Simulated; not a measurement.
# GeS₂ (triplet): geometry optimisation

Where does this start of GeS₂ (triplet) end when it is relaxed?

Method: UKS PBE0/def2-TZVP; program: unnamed code, Gaussian basis.

## 1. Where the work starts

3 atoms, charge 0, spin multiplicity 3.

Atoms are counted from 1 here; the program's logs count them from 0.

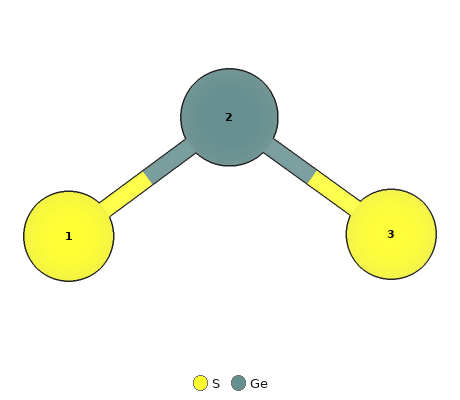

As it starts; sulfur yellow, germanium teal; atoms are numbered from 1 in the order of the file.

As a file:

```
S    -1.7385   -0.6782   -0.0061
Ge   -0.0009    0.5963    0.0050
S     1.7407   -0.6726   -0.0052
```

The start was built by rule and, where that kept it together, relaxed with GFN2-xTB. Sticks and bond lists go by distance. No spin-orbit coupling is included. 

## 2. The run

Input file in.yaml:

```yaml
crystal:
  periodic: [false, false, false]
  atoms:
    - {symbol: S, position_ang: [-1.738525, -0.678170, -0.006120]}
    - {symbol: Ge, position_ang: [-0.000949, 0.596279, 0.004982]}
    - {symbol: S, position_ang: [1.740676, -0.672639, -0.005166]}
basis:
  gaussian: {orbitals: def2-TZVP}
magnetization: {spin_polarized: true, initial_magnetization: 2}
hamiltonian: {xc: pbe0}
relax: {f_tol: 0.004, max_steps: 80}
```

Started as:

```sh
$ dft run in.yaml --threads 1 --pin off --events-out ev --progress --plain --max-ram 2176MiB
```

What it wrote:

```text
Functional definition: PBE0
  name "PBE0"
  cite "Adamo & Barone, J. Chem. Phys. 110, 6158 (1999) doi:10.1063/1.478522"
  cite "Perdew, Burke & Ernzerhof, Phys. Rev. Lett. 77, 3865 (1996) doi:10.1103/PhysRevLett.77.3865"
  parent pbe
  parameter a = 0.25
  parameter kappa = 0.804
  parameter beta = 0.06672455060314922
  exchange = (1 - a)*pbe_x(kappa = kappa, mu = beta*pi^2/3) + a*exact_x
  correlation = pbe_c(beta = beta)
818 factors; integrals over basis functions are off by at most 1.5e-4 eV
mean field evaluation 1: about -78173.0393 eV, gradient 1.7e1 eV
mean field evaluation 2: about -78170.1977 eV, gradient 3.0e1 eV
mean field evaluation 4: about -78174.5271 eV, gradient 1.3e0 eV
mean field evaluation 8: about -78174.6014 eV, gradient 1.0e-1 eV
mean field evaluation 16: about -78174.6019 eV, gradient 2.7e-4 eV
mean field evaluation 32: about -78173.5649 eV, gradient 5.6e0 eV
mean field -78174.60186656 eV, -2872.8636299479 hartree, gradient 1.2e-5 eV, S^2 2.013563; 3 other end points of the search recorded, 0 dependent functions left out
the calculation of the forces begins
reference -78174.60188683 eV, -2872.8636306927 hartree; 33, 31 occupied and 89, 91 virtual orbitals, 818 factors
relax step   1: F+E_penalty+E_count = -78174.60186656 eV  Δ(F+E_penalty+E_count) = +0.000e0 eV  max|allowed force component| = 4.559e-1 eV/Å  Δτ_max = 0.0000 Å  (79 SCF iters, accepted)
these checks for a lower state are left out or cut short: starts, cluster_reference, orbital_swaps, neighbouring_geometries, increment
818 factors; integrals over basis functions are off by at most 1.5e-4 eV
mean field -78174.62309716 eV, -2872.8644101579 hartree, gradient 1.5e-5 eV, S^2 2.013074; 0 other end points of the search recorded, 0 dependent functions left out
the calculation of the forces begins
reference -78174.62311736 eV, -2872.8644109003 hartree; 33, 31 occupied and 89, 91 virtual orbitals, 818 factors
relax step   2: F+E_penalty+E_count = -78174.62309716 eV  Δ(F+E_penalty+E_count) = -2.123e-2 eV  max|allowed force component| = 7.936e-2 eV/Å  Δτ_max = 0.0585 Å  (49 SCF iters, accepted)
these checks for a lower state are left out or cut short: starts, cluster_reference, orbital_swaps, neighbouring_geometries, increment
818 factors; integrals over basis functions are off by at most 1.5e-4 eV
mean field -78174.62345082 eV, -2872.8644231547 hartree, gradient 2.1e-5 eV, S^2 2.012992; 0 other end points of the search recorded, 0 dependent functions left out
the calculation of the forces begins
reference -78174.62347102 eV, -2872.8644238969 hartree; 33, 31 occupied and 89, 91 virtual orbitals, 818 factors
relax step   3: F+E_penalty+E_count = -78174.62345082 eV  Δ(F+E_penalty+E_count) = -3.537e-4 eV  max|allowed force component| = 3.444e-3 eV/Å  Δτ_max = 0.0064 Å  (43 SCF iters, accepted)
818 factors; integrals over basis functions are off by at most 1.5e-4 eV
mean field evaluation 64: about -78174.6234 eV, gradient 6.9e-3 eV
mean field -78174.62345082 eV, -2872.8644231547 hartree, gradient 2.1e-5 eV, S^2 2.012992; 4 other end points of the search recorded, 0 dependent functions left out
the calculation of the forces begins
reference -78174.62347102 eV, -2872.8644238969 hartree; 33, 31 occupied and 89, 91 virtual orbitals, 818 factors
Total energy: -78174.62347102 eV, -2872.8644238969 hartree
Atom 0 at    -1.674751    -0.690096    -0.006203 Å, force    -0.001949     0.001719     0.000014 eV/Å
Atom 1 at    -0.000987     0.620334     0.005183 Å, force     0.000005    -0.003444    -0.000029 eV/Å
Atom 2 at     1.676941    -0.684768    -0.005284 Å, force     0.001944     0.001725     0.000015 eV/Å
Dipole moment:    -0.000457     0.286933     0.002397 e Å
```

It took 30 s on 1 thread of Intel Xeon Platinum 8375C at 2.90GHz, shared host; peak memory 0.33 GiB.

Energy and force along the way:

| step | energy from step 1 (eV) | largest force component (eV/Å) |
| --- | --- | --- |
| 1 | 0.0000 | 0.4559 |
| 2 | -0.0212 | 0.0794 |
| 3 | -0.0216 | 0.0034 |

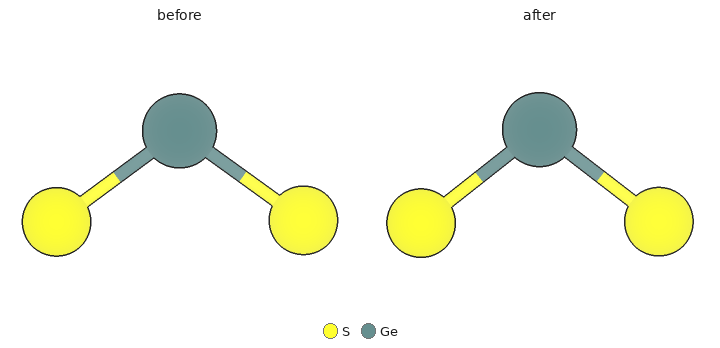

The geometry before (left) and after (right).

Bond lengths before and after, largest changes first:

| bond | before (Å) | after (Å) | change (Å) |
| --- | --- | --- | --- |
| S1–Ge2 | 2.155 | 2.126 | -0.029 |
| Ge2–S3 | 2.155 | 2.126 | -0.029 |

Mulliken charges at the end point, from the report:

| atom | value (e) |
| --- | --- |
| S1 | -0.21 |
| Ge2 | 0.42 |
| S3 | -0.21 |

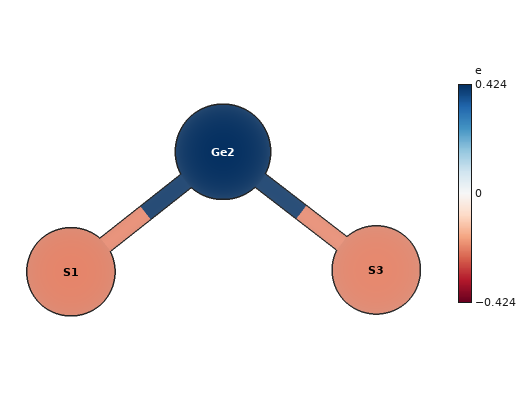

Mulliken charges at the end point, from the report, as colours on the atoms.

At the end: Bond lengths: S1–Ge2 2.126 Å, Ge2–S3 2.126 Å. Angles: S1–Ge2–S3 104.1°.

## 3. Outcome

| quantity | value |
| --- | --- |
| steps | 3 |
| energy gained | 0.022 eV |
| shift from the start (rms) | 0.055 Å |
| total energy | -78174.6235 eV |
| dipole moment | 1.38 D |
| ⟨S²⟩ | 2.013 |

**Reading.** The bonds of the start are those of the end. S1–Ge2 went from 2.155 to 2.126 Å. No vibrations were run, so this is a stationary point, not a proven minimum, and this spin need not be the ground state's.
